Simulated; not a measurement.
**Single-point calculation, with input and output: Al2Ru**

Al2Ru (Fddd, 6 atoms in the cell), computed with DFT PBE, scalar-relativistic, plane waves, PAW, PAW set soft_1, no spin polarisation.

The structure derives from a Materials Project entry. Figures and captions count atoms from 1; the log counts them from 0 in places.

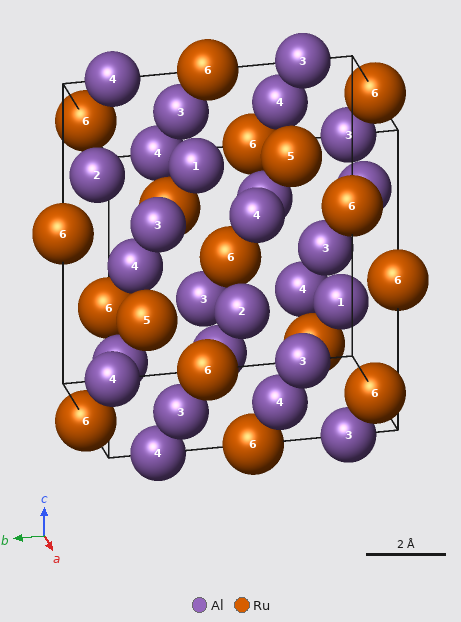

The input geometry (spheres-only view of the cell 4 times as large as that of the calculation, set on its symmetry axes, seen at an oblique angle; atoms are numbered from 1 in the order of the input).

### Input
```yaml
crystal:
  lattice:
    - [0.0, 3.8134805941, 4.1842272829]
    - [2.4710353308, 0.0, 4.1842272829]
    - [2.4710353308, 3.8134805941, 0.0]
  atoms:
    - { symbol: Al, position: [0.0790113813, 0.4209886187, 0.0790113813] }
    - { symbol: Al, position: [0.4209886187, 0.0790113813, 0.4209886187] }
    - { symbol: Al, position: [0.1709886187, 0.8290113813, 0.1709886187] }
    - { symbol: Al, position: [0.8290113813, 0.1709886187, 0.8290113813] }
    - { symbol: Ru, position: [0.75, 0.75, 0.75] }
    - { symbol: Ru, position: [0.5, 0.5, 0.5] }
basis:
  ecutwfc: 420
kpoints:
  mp_grid: { grid: [10, 10, 10] }
hamiltonian:
  xc: pbe
  pseudopotentials: { kind: paw, paw: { folder: soft_1 } }
scf:
  occupations: { method: gaussian, width: 0.03 }
output:
  forces: true
  stress: true
  eigenvalues: true
  write_density: true
  write_potential: true
  elf: true
  volumetric_format: npy
```

Run on 4 threads of Intel Xeon @ 2.50GHz (Skylake/Cascade Lake), 32 GiB of memory available, shared host.

Launch command:
```bash
dft run input.yaml --threads 4 --pin off --max-ram 8192MiB --backend cpu --events-out ev --progress --plain --runs-dir out
```

### Log
```
Engine: dft, x86_64-unknown-linux-gnu
Pseudopotentials: kind: paw
Pseudopotential: Al, paw, valence charge 3, recommended cutoff 420 eV (normal), [file]
Pseudopotential: Ru, paw, valence charge 16, recommended cutoff 420 eV (normal), [file]
Functional definition: PBE
  parameter kappa = 0.804
  parameter beta = 0.06672455060314922
  exchange = pbe_x(kappa = kappa, mu = beta*pi^2/3)
  correlation = pbe_c(beta = beta)
Crystal: 6 atoms, lattice volume = 78.858 Å³
Basis set: ecut = 420 eV, 1529 PW (Γ), exchange–correlation on 80×72×64 points (8 copies of the dense FFT grid, shifted against one another)
Bands: 28, of which v1, the nominal top of the filled ones, is band 22 counted from 1 (21 counted from 0)
Symmetry: 8 space group operations
Space group: Fddd (ITA 70), of the structure as read, at distance tolerance 4.3e-5 Å
k-points: 171 of 1000
Non-local potential: Al, projectors of the file, l = 0: 2, l = 1: 2, l = 2: 1
Non-local potential: Ru, projectors of the file, l = 0: 3, l = 1: 2, l = 2: 2, l = 3: 1
PAW form: soft (Blöchl's): semilocal exchange-correlation on the pseudo side does not see the compensation charge
PAW one-centre angular grid: Al, 110 points (default); XC on 64 Gauss nodes
PAW one-centre angular grid: Ru, 590 points (default); XC on 64 Gauss nodes
Initial density: superposition of atomic densities (chi_scale 0.1, normalization cell, long waves kept (reshape's long-wave potential 0.00 eV rms))
Initial wavefunctions: pseudopotential atomic-orbital guess
Functional: x = pbe(κ = 0.804, μ = 0.2195149727645171), c = pbe(β = 0.06672455060314922)
SCF iter   1: F=—  HF=-13913.819872 eV  |F-HF|=—  |Δ(HF+E_count)|=         —  Δρ=1.18e-1  dr2=1.49e1  ethr=3.10e-3  ⟨swp⟩=7.0  Hψ=22509  notcnv=0
preconditioner: auto → none  [insulator: Δε(μ)=1.101 eV  Ē_g=6.807 eV  σ=0.030 eV  W_gap=1.00  n_scr=16 (ndim 8)  ℏωp=22.1 eV  f_vac=0.000  D(μ)=0.00/eV (n_scr^D=0)  ε∞_Penn≈11.6]
SCF iter   2: F=—  HF=-13911.114176 eV  |F-HF|=—  |Δ(HF+E_count)|=    2.71e0  Δρ=2.58e-2  dr2=4.60e-1  ethr=3.10e-3  ⟨swp⟩=2.5  Hψ=10810  notcnv=0  defer=251
SCF iter   3: F=—  HF=-13910.991199 eV  |F-HF|=—  |Δ(HF+E_count)|=   1.23e-1  Δρ=7.21e-3  dr2=2.03e-2  ethr=1.05e-3  ⟨swp⟩=2.2  Hψ=6763  notcnv=0  defer=252
SCF iter   4: F=—  HF=-13910.982470 eV  |F-HF|=—  |Δ(HF+E_count)|=   8.73e-3  Δρ=4.30e-4  dr2=1.86e-4  ethr=4.61e-5  ⟨swp⟩=2.7  Hψ=7942  notcnv=0  defer=252
SCF iter   5: F=—  HF=-13910.982444 eV  |F-HF|=—  |Δ(HF+E_count)|=   2.65e-5  Δρ=1.19e-4  dr2=3.51e-6  ethr=4.23e-7  ⟨swp⟩=2.1  Hψ=6992  notcnv=0  defer=252
SCF iter   6: F=—  HF=-13910.982452 eV  |F-HF|=—  |Δ(HF+E_count)|=   7.99e-6  Δρ=2.33e-5  dr2=4.05e-7  ethr=2.27e-10  ⟨swp⟩=13.9  Hψ=33789  notcnv=0
SCF iter   7: F=-13910.982452 eV  HF=-13910.982452 eV  |F-HF|=6.07e-9  |Δ(HF+E_count)|=   3.84e-8  Δρ=2.74e-6  dr2=7.17e-9  ethr=2.27e-10  ⟨swp⟩=7.0  Hψ=25013  notcnv=0
SCF 1 converged in 7 iterations: F = -13910.982452 eV  dr2 = 7.17e-9
  greatest PAW one-centre occupation: 1.000 electrons in one spin orbital (limit 2), on the Ru atom at site 5 (counted from 0), in its partial waves of l = 0
```

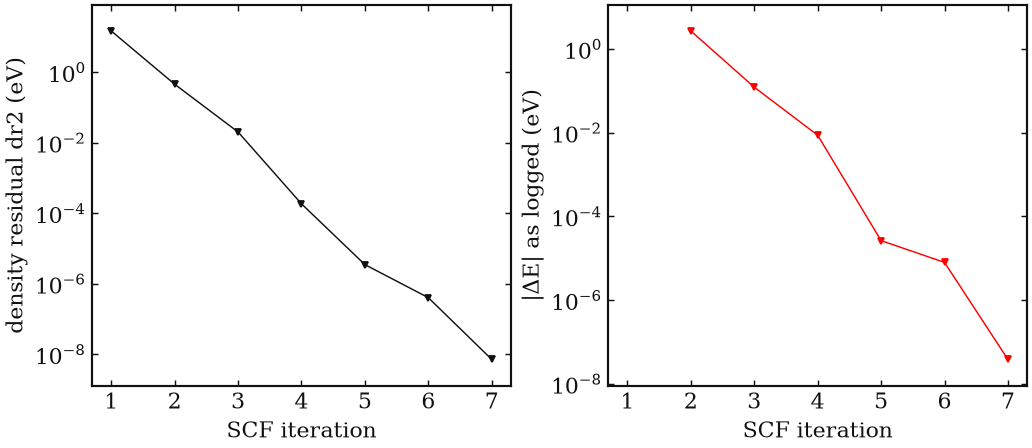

Convergence of the self-consistent field: density residual dr2 and size of the energy change against the SCF iteration. The residual falls at every step.

```
SCF converged after 7 iterations
Free energy (F): -13910.982452 eV
Harris-Foulkes:  -13910.982452 eV  (|F-HF|=6.07e-9)
Internal energy: -13910.982452 eV  (E = F + TS)
E sigma→0 (E₀):  -13910.982452 eV
Fermi energy:    14.790147 eV
--- Per-component energies (eV) ---
  E_band       = -259.529606
  E_kinetic    = 1031.275398
  E_local      = -4193.869284  (includes V_loc(G=0)·N_el)
  E_nonlocal   = 871.027865
  E_hartree    = 1590.912153
  E_xc         = -499.031540
  E_vxc        = -557.442919  (∫ρ·V_xc dr)
  E_paw        = -8885.225514  (= ΣΔE_a)
  E_vpaw       = -592.352872  (= ΣTr[D̂ρ^β])
  E_aug_tail   = 0.001408  (compensation charges beyond the density's cutoff)
  E_ewald      = -3826.072937
  E_smearing   = -0.000000  (= −TS)
  E_closure    = -0.000000  (closes the sum)
  Σ components = -13910.982452   (vs F -13910.982452, Δ=0.00e0)
--- Forces (eV/Å), atoms counted from 1 ---
  atom   1  Al     0.00000000    -0.25653166     0.00000000
  atom   2  Al     0.00000000     0.25653166     0.00000000
  atom   3  Al     0.00000000     0.25653166     0.00000000
  atom   4  Al     0.00000000    -0.25653166     0.00000000
  atom   5  Ru     0.00000000     0.00000000     0.00000000
  atom   6  Ru     0.00000000     0.00000000     0.00000000
  max |Σ_I F_I| component: 0.00e0 eV/Å
--- Stress (GPa, compression-positive) ---
       -4.847194       0.000000       0.000000
        0.000000      23.312523       0.000000
        0.000000       0.000000      23.725377
  P = ⅓ Tr σ = 14.0636 GPa (140.636 kbar)
--- Band table (eV; the first three rows and the last of 171) ---
  k-point 0: bands = ["-57.6693", "-57.6493", "-27.8227", "-27.7497", "-27.7063", "-27.7047", "-27.6835", "-27.6567", "3.5175", "8.7177", "10.0156", "10.0934", "10.5286", "10.8680", "11.0774", "11.2536", "11.7273", "12.2274", "12.3839", "13.6638", "14.2304", "14.5495", "16.1690", "17.2493", "17.3335", "17.5063", "17.5654", "17.8338"]
  k-point 1: bands = ["-57.6689", "-57.6497", "-27.8217", "-27.7510", "-27.7125", "-27.6987", "-27.6832", "-27.6571", "3.6333", "8.7049", "9.6122", "10.1022", "10.3274", "11.1722", "11.2174", "11.2971", "11.8453", "12.0520", "12.5011", "13.6145", "14.0449", "14.1425", "16.4644", "16.6035", "17.1102", "17.4756", "17.5860", "18.3208"]
  k-point 2: bands = ["-57.6679", "-57.6507", "-27.8187", "-27.7543", "-27.7196", "-27.6925", "-27.6825", "-27.6580", "3.9755", "8.5977", "8.9830", "9.9384", "10.2947", "11.1119", "11.2713", "11.6383", "11.9571", "12.0804", "12.6960", "13.3655", "13.4490", "13.8882", "15.8650", "16.6188", "17.0107", "17.4316", "17.9980", "18.9582"]
  k-point 170: bands = ["-57.6592", "-57.6592", "-27.7658", "-27.7658", "-27.7388", "-27.7388", "-27.6597", "-27.6597", "5.6188", "5.6188", "9.3831", "9.3831", "11.0873", "11.0873", "11.1219", "11.1219", "12.4551", "12.4551", "13.1108", "13.1108", "13.5518", "13.5518", "16.7468", "16.7468", "17.9439", "17.9439", "18.6878", "18.6878"]
```

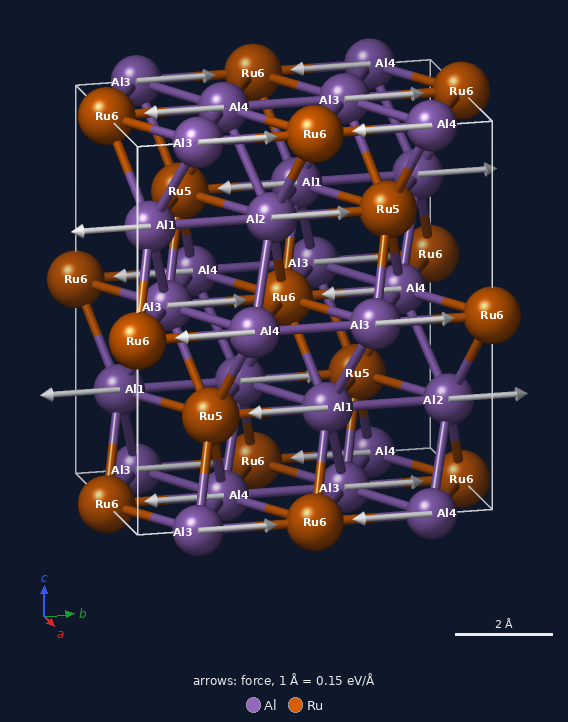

Forces on the atoms as white arrows (ball-and-stick view of the cell 4 times as large as that of the calculation, set on its symmetry axes, seen slightly off an axis; atoms are numbered from 1 in the order of the input). The largest act on all 4 Al atoms (0.26 eV/Å). The geometry is not a stationary point of this energy.

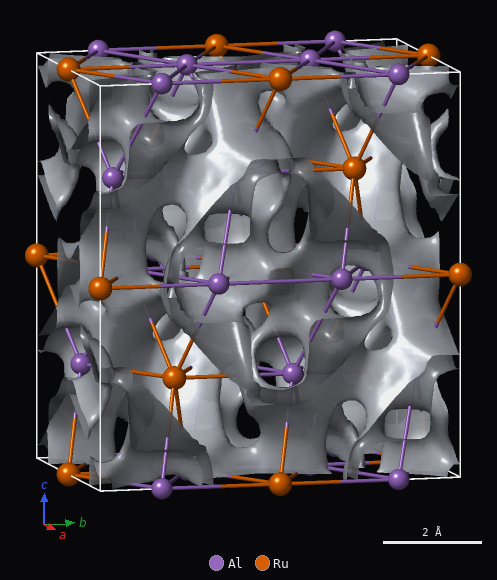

Isosurface of the electron localisation function at 0.5 (grey), seen slightly off an axis. Core shells and regions of very low density are left out. Sticks mark near contacts. The outline is the cell set on symmetry axes. The ELF exceeds this value in one network that runs through the whole crystal, counted in one cell of 24 atoms. Along the contacts the grid gives the following. Al–Ru (2.50 Å): the ELF is about 0.40 at the midpoint. Al–Al (2.53 Å): the ELF peaks at about 0.65 between the atoms. Core electrons are frozen (PAW), so the fields are smoothed inside the atomic spheres.

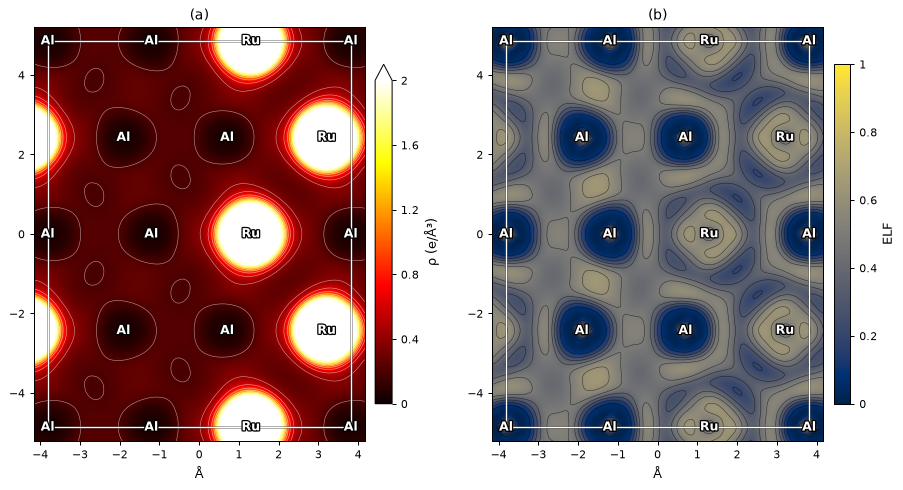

(a) valence electron density; (b) electron localisation function on the (101) plane of the conventional cell. Atoms in the plane: Al and Ru. Al–Ru (2.51 Å): ρ at the midpoint is about 0.41 e/Å³; the ELF is about 0.40 at the midpoint. Al–Al (2.53 Å): the density is about 0.27 e/Å³ at the midpoint; the ELF peaks at about 0.65 between the atoms. Al–Al (2.61 Å): the density is about 0.23 e/Å³ at the midpoint; the ELF is about 0.55 at the midpoint. Away from the nuclei the density in this plane falls to 0.19 e/Å³ at its lowest. The strong features right at Ru lie inside the PAW spheres (semicore, d or f shells) and say nothing about bonding.

### Summary

- outcome: converged
- space group (tolerance 0.01 Å): Fddd (70)
- electrons treated: 44
- free energy: −13910.9825 eV
- Fermi energy: 14.790 eV
- gap on the k-point mesh: 0.48 eV
- pressure: 14.06 GPa
- largest force (length of the vector): 0.257 eV/Å
- wall time: 6.8 s (CPU time 26 s)
- peak memory: 0.65 GiB
